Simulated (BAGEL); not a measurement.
# PH3 (phosphine) at HF/3-21G (density fitting with qzvpp-jkfit)

What is the energy change on altering one bond length of PH3 (phosphine) at HF/3-21G (density fitting with qzvpp-jkfit)? 

Program for the calculation: BAGEL 1.2.2.

3 further runs of the same task are left out: 1 that didn't finish, 2 set aside as unsound or not needed. Runs told in other sessions of the task aren't counted.

**Measured values to compare with.**

From NIST CCCBDB, for the gas: dipole moment 0.58 D.

The results are compared with them further down.

## (1) The molecule

PH3 has 4 atoms, charge 0, and is taken as a singlet. SMILES: `P`. The shape is that of a PBE0-D4/def2-TZVP optimisation.

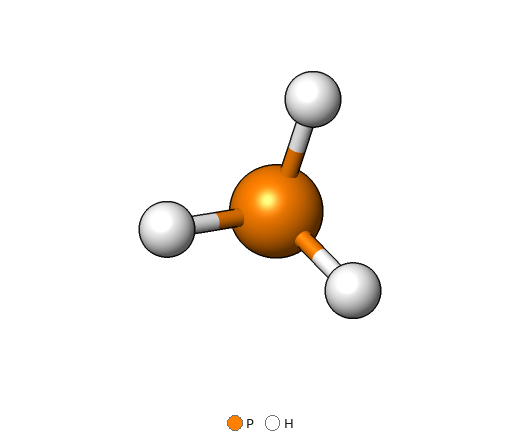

Viewed from a chosen angle; phosphorus orange, hydrogen white.

## (2) A single-point energy at HF/3-21G (density fitting with qzvpp-jkfit)

The input, input.json:

```json
{ "bagel" : [

{
  "title" : "molecule",
  "basis" : "3-21g",
  "df_basis" : "qzvpp-jkfit",
  "angstrom" : true,
  "geometry" : [
    { "atom" : "P", "xyz" : [    0.346000,   -0.326500,   -0.332800 ] },
    { "atom" : "H", "xyz" : [    0.630900,   -0.034000,    1.027000 ] },
    { "atom" : "H", "xyz" : [   -1.005500,   -0.663000,   -0.057200 ] },
    { "atom" : "H", "xyz" : [    0.028700,    1.023500,   -0.636900 ] }
  ]
},
{
  "title" : "hf"
},
{
  "title" : "print",
  "file" : "orbitals.molden",
  "orbitals" : true
}

]}
```

Command:

```sh
BAGEL_NUM_THREADS=1 BAGEL input.json > input.out
```

Log:

```text
* using 1 threads per process

  ===============================================================
  ===============================================================

  *** Geometry ***

  { "atom" : "P", "xyz" : [      0.653845,     -0.616996,     -0.628901 ] },
  { "atom" : "H", "xyz" : [      1.192228,     -0.064251,      1.940749 ] },
  { "atom" : "H", "xyz" : [     -1.900120,     -1.252888,     -0.108092 ] },
  { "atom" : "H", "xyz" : [      0.054235,      1.934135,     -1.203567 ] },

  Number of auxiliary basis functions:      182

  Since a DF basis is specified, we compute 2- and 3-index integrals:
    o Being stored without compression. Storage requirement is 0.001 GB

  Number of basis functions:       19
  Number of electrons      :       18

    * METHOD: MOLECULE                             0.03

  *** RHF ***

  === Nuclear Repulsion ===
    17.5426218416

      * DIIS with orbital gradients will be used.

  === RHF iteration (3-21g) ===
      0       -340.68713112          0.01656845           0.00
      1       -340.70288600          0.00257457           0.00
      2       -340.70368547          0.00073128           0.00
      3       -340.70374845          0.00016198           0.00
      4       -340.70375411          0.00002639           0.00
      5       -340.70375423          0.00000185           0.00
      6       -340.70375423          0.00000024           0.00
      7       -340.70375423          0.00000004           0.00
      8       -340.70375423          0.00000000           0.00
    * SCF iteration converged.

    * Permanent dipole moment:
           (    0.274390,    -0.258993,    -0.263852) a.u.

    * METHOD: HF                                   0.04

    * METHOD: PRINT                                0.00

  ===============================================================
```

Run time: 0.2 s. Hardware: 1 thread of Arm Neoverse V1, shared host.

## (3) The distorted shape, same level

The input, input.json:

```json
{ "bagel": [

{
  "title": "molecule",
  "basis": "3-21g",
  "df_basis": "qzvpp-jkfit",
  "angstrom": true,
  "geometry": [
    { "atom": "P", "xyz": [    0.504648,   -1.001493,   -0.180752 ] },
    { "atom": "H", "xyz": [    0.789548,   -0.708993,    1.179048 ] },
    { "atom": "H", "xyz": [   -0.846852,   -1.337993,    0.094848 ] },
    { "atom": "H", "xyz": [    0.028700,    1.023500,   -0.636900 ] }
  ]
},
{
  "title": "hf"
},
{
  "title": "print",
  "file": "orbitals.molden",
  "orbitals": true
}

]}
```

Command:

```sh
BAGEL_NUM_THREADS=1 BAGEL input.json > input.out
```

Log:

```text
* using 1 threads per process

  ===============================================================
  ===============================================================

  *** Geometry ***

  { "atom" : "P", "xyz" : [      0.953647,     -1.892547,     -0.341572 ] },
  { "atom" : "H", "xyz" : [      1.492029,     -1.339803,      2.228078 ] },
  { "atom" : "H", "xyz" : [     -1.600318,     -2.528440,      0.179237 ] },
  { "atom" : "H", "xyz" : [      0.054235,      1.934135,     -1.203567 ] },

  Number of auxiliary basis functions:      182

  Since a DF basis is specified, we compute 2- and 3-index integrals:
    o Being stored without compression. Storage requirement is 0.001 GB

  Number of basis functions:       19
  Number of electrons      :       18

    * METHOD: MOLECULE                             0.03

  *** RHF ***

  === Nuclear Repulsion ===
    15.5691373063

      * DIIS with orbital gradients will be used.

  === RHF iteration (3-21g) ===
      0       -340.61375651          0.01475991           0.00
      1       -340.62734522          0.00296929           0.00
      2       -340.62833393          0.00115642           0.00
      3       -340.62846990          0.00028442           0.00
      4       -340.62848532          0.00007663           0.00
      5       -340.62848629          0.00001378           0.00
      6       -340.62848632          0.00000277           0.00
      7       -340.62848632          0.00000031           0.00
      8       -340.62848632          0.00000008           0.00
      9       -340.62848632          0.00000002           0.00
     10       -340.62848632          0.00000000           0.00
    * SCF iteration converged.

    * Permanent dipole moment:
           (    0.216613,     0.099057,    -0.384372) a.u.

    * METHOD: HF                                   0.05

    * METHOD: PRINT                                0.00

  ===============================================================
```

Run time: 0.2 s. Hardware: 1 thread of Arm Neoverse V1, shared host.

## (4) Results

Level: HF/3-21G (density fitting with qzvpp-jkfit).

| quantity | value |
| --- | --- |
| first shape: total energy | -340.70375 Eh |
| first shape: dipole moment | 1.17 D |
| first shape: HOMO energy | -10.57 eV |
| first shape: LUMO energy | 4.84 eV |
| first shape: HOMO–LUMO gap | 15.41 eV |
| distorted shape: total energy | -340.62849 Eh |
| distorted shape: dipole moment | 1.15 D |
| distorted shape: HOMO energy | -10.24 eV |
| distorted shape: LUMO energy | 1.41 eV |
| distorted shape: HOMO–LUMO gap | 11.64 eV |
| energy change with the P1–H4 bond stretched from 1.420 to 2.130 Å | 2.048 eV |

What this shows: With the P1–H4 bond stretched from 1.420 to 2.130 Å the energy rises by 2.05 eV (47 kcal/mol). The first shape isn't relaxed at this level, so the change isn't measured from a minimum. Experiment gives 0.58 D for the dipole moment (NIST CCCBDB), so the computed value is 0.59 D (102 %) too high.
